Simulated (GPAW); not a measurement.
# Cost against accuracy in the optics of BaS, part 2 of 2

How far do the settings move the optical read-outs of BaS?

GPAW 26.7.0; DFT, LDA, plane-wave PAW (GPAW data sets), scalar-relativistic, RPA, optical limit.

So far. Step 7 (Scissors of 2 eV): The most distinct maxima of the Im ε (base run) lie at 6.02, 6.55 and 19.09 eV, the highest at 6.55 eV.  Step 8 (Bootstrap kernel with scissors of 2 eV): ε∞ goes from 4.78 to 4.54 and the main peak, at 6.57 eV before, now lies at 7.56 eV (another peak of like height takes the lead), at about the same cost with the bands' step included (this step alone took 22 s, against 20 s). Kernel and scissors change together here, so their effects are mixed.

### Step 9. Coarser mesh, 8×8×8

The spectrum is a sum over the zone, so the mesh is the first thing to converge.

This step: DFT, LDA, plane-wave PAW (GPAW data sets), scalar-relativistic, bands at fixed density (GPAW 26.7.0).

The input, nscf.py:

```python
from ase.dft.bandgap import bandgap
from gpaw import GPAW, FermiDirac

calc = GPAW('gs.gpw').fixed_density(kpts={'size': (8, 8, 8), 'gamma': True}, nbands=46, convergence={'bands': 40},
                                    occupations=FermiDirac(0.001), txt='nscf.txt')
print('gap (eV)', bandgap(calc, output=None)[0])
print('direct gap (eV)', bandgap(calc, direct=True, output=None)[0])
print('top band over the Fermi level (eV)', min(calc.get_eigenvalues(kpt=k)[39] for k in range(len(calc.get_ibz_k_points()))) - calc.get_fermi_level())
calc.write('full.gpw', mode='all')
```

The run is started by

```sh
> OMP_NUM_THREADS=1 python nscf.py
```

Numbers of over 12 decimals in the logs are rounded to 6 here.

What it wrote:

```text
Diagonalizing LCAO Hamiltonian
Converting LCAO to pw mode
convergence criteria:
- Maximum integral of absolute [eigenst]ate change: 4e-08 eV^2 / valence electron
maximum number of iterations: 150

SCF iterations
|iter     |      energy | eigst |  dens |
|iter:   1||             | +3.62 |       |
|iter:   2||             | +2.36 |       |
|iter:   3||             | +1.35 |       |
[...]
|iter:  11||             | -6.35 |       |
|iter:  12||             | -7.03 |       |
|iter:  13||             | -7.57c|       |
SCF steps: 13
  __  _  _
 | _ |_)|_||  |
 |__||  | ||/\| - 26.7.0

Versions:
  Python: 3.12.14
  ASE:    3.29.0
  Numpy:  2.5.5
  Scipy:  1.18.1
  Libxc:  7.0.0

Input parameters:
  mode=PW(ecut=400.0),
  convergence={'bands': 40},
  gpts=array([21, 21, 21]),
  kpts=MonkhorstPack(size=(8, 8, 8), gamma=True),
  maxiter=150,
  nbands=46,
  occupations=Occupations(name='fermi-dirac', width=0.001, fixmagmom=False),
  parallel={},
  xc=XC(name='LDA')

--- standard output ---
gap (eV) 1.933210
direct gap (eV) 2.068061
top band over the Fermi level (eV) 28.220798
```

Wall time 37 s (1 thread of Arm Neoverse V2, shared host); peak memory 0.17 GiB.

Against step 3 (now k-mesh 8×8×8), the gap on the k-mesh stays at 1.93 eV.

### Step 10. Dielectric function on the coarser mesh, 8×8×8

This step: DFT, LDA, plane-wave PAW (GPAW data sets), scalar-relativistic, RPA, optical limit (GPAW 26.7.0).

The input, df.py:

```python
from gpaw.response.df import DielectricFunction

df = DielectricFunction('full.gpw', frequencies={'type': 'nonlinear', 'domega0': 0.03, 'omega2': 8},
                        ecut=50,
                        eta=0.1,
                        nbands=40,
                        txt='df.txt')
for direction in ['x']:
    df.get_dielectric_function(xc='RPA', direction=direction, filename=f'df_{direction}.csv')
```

The run is started by

```sh
> OMP_NUM_THREADS=1 python df.py
```

What it wrote:

```text
Using integrator: PointIntegrator
NonLinearFrequencyDescriptor(from 0.000 to 57.539 eV, 483 points)
Nonperiodic BCs:  [False False False]
Using integrator: PointIntegrator
NonLinearFrequencyDescriptor(from 0.000 to 57.539 eV, 483 points)
Nonperiodic BCs:  [False False False]

Calculating chi0 body with:
    Ground state adapter containing:
    Number of spins: 1
    Number of kpoints: 512
    Number of irreducible kpoints: 29
    Number of completely occupied states: 8
    Number of partially occupied states: 8

    Linear response parametrization:
    q_c: [0.0, 0.0, 0.0]
[...]
Calculating chi0 optical extensions with:
    Ground state adapter containing:
    Number of spins: 1
    Number of kpoints: 512
    Number of irreducible kpoints: 29
    Number of completely occupied states: 8
    Number of partially occupied states: 8

    Linear response parametrization:
    Number of frequency points: 483
    Planewave cutoff: 50.0
    Number of bands: 40
    Number of planewaves: 59
    Broadening (eta): 0.1
Integrating chi0 head and wings.

Symmetries of q_c:
    Direct symmetries (Uq -> q): 48
    Indirect symmetries (TUq -> q): 0
In total 48 allowed symmetries.

29 groups of equivalent kpoints. 94.3359375% reduction.

Integral kind: spectral function wings
```

Wall time 6.3 s (1 thread); peak memory 0.29 GiB.

Numbers from this step:

- electronic dielectric constant ε∞, mean over x, y and z (by symmetry where fewer were run): 4.791
- main peak of Im epsilon, first axis: 6.642 eV

The Im ε has structure finer than the step of the table below, so its rows give means over 2 eV, whole bins alone (the curve runs from 0 to 25.0 eV). Peaks (eV: height): base run 6.0: 6.19, 6.5: 6.66, 19.1: 1.60; dielectric function on the coarser mesh, 8×8×8 3.9: 4.16, 4.5: 4.17, 5.6: 7.04, 6.7: 7.09, 7.7: 5.55, 19.2: 1.66.

The runs together. Im ε against photon energy; means over each step:

```tsv
photon energy (eV)	base run	dielectric function on the coarser mesh, 8×8×8
2	0.691	0.716
4	2.93	2.93
6	5.65	5.69
8	3.54	3.47
10	1.26	1.28
12	0.683	0.673
14	0.908	0.907
16	1.22	1.23
18	1.15	1.15
20	1.03	1.04
22	0.729	0.718
```

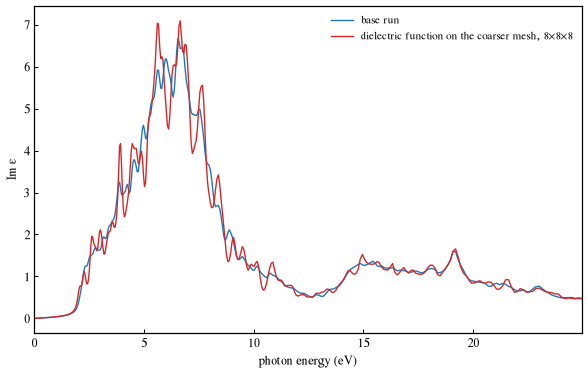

Im ε against photon energy.

ε∞ hardly moves (4.783 to 4.791) and the main peak goes from 6.57 to 6.64 eV, in 23 % of the base run's time with the bands' step included (this step alone took 6.3 s, against 20 s).

### Step 11. The ladder

Times include the step that made the bands; memory is that of the last step alone.

Times are for 1 thread of Arm Neoverse V2, shared host. The runs compared:

```tsv
no.	run	electronic dielectric constant ε∞, mean over x, y and z (by symmetry where fewer were run)	main peak of Im epsilon, first axis (eV)	time	memory (GiB)
1	dielectric function, RPA	4.783	6.565	3.1 min	0.31
2	local-field cutoff, 15 eV	4.862	6.558	3.1 min	0.24
3	ALDA kernel	5.051	6.547	3.2 min	0.73
4	scissors of 2 eV	3.856	8.576	3.1 min	0.31
5	bootstrap kernel with scissors of 2 eV	4.536	7.558	3.1 min	0.31
6	dielectric function on the coarser mesh, 8×8×8	4.791	6.642	43 s	0.29
```

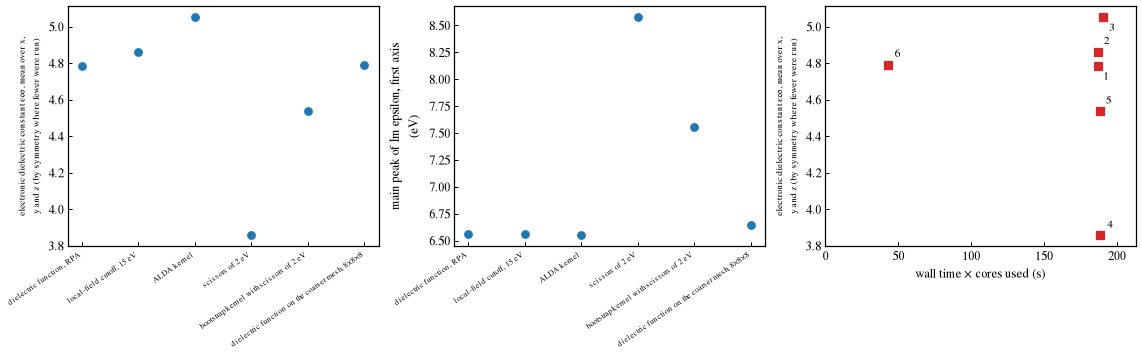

The series as plots; the last panel sets the first result against cost, with the runs numbered as in the table.

### Step 12. Results

```yaml
electronic_dielectric_constant_eps_infinity_mean_over_x_y_and_z_by_symmetry_where_fewer_were_run_rpa: 4.78
main_peak_of_im_epsilon_first_axis: 6.57 eV
```

What this shows: ε∞ moves most in “scissors of 2 eV” (-19 %), “ALDA kernel” (+6 %) and “bootstrap kernel with scissors of 2 eV” (-5 %). It changes by under 1 % in “dielectric function on the coarser mesh, 8×8×8”. On the mesh the gap is 1.93 eV and the least direct gap 2.07 eV, so on this mesh the band edges lie at different points. Across the runs of step 11 the electronic dielectric constant ε∞, mean over x, y and z (by symmetry where fewer were run) runs from 3.86 (scissors of 2 eV) to 5.05 (ALDA kernel), while the wall time spans a factor of 4.4. In the base spectrum excitons and phonon-assisted transitions are missing; LDA gaps are as a rule too small, which pulls the onset down and ε∞ up. Long-range and bootstrap kernels model the attraction of electron and hole only roughly. Spin-orbit coupling is left out although heavy atoms are present. The sum runs over mesh points, so small or evenly spaced maxima can still be ripples of the mesh.

[Machine, clock and banner lines and Python warnings are left out of the logs.]

[Logs are printed without paths, hosts, clocks, repeated set-up lines and the standing remarks that a program may print on its own settings, such as how far it seeks lower states.]

[Hosts, paths, dates, database ids (printed as entryN), source tags and the programs' standing remarks are cut or masked in the printed files.]
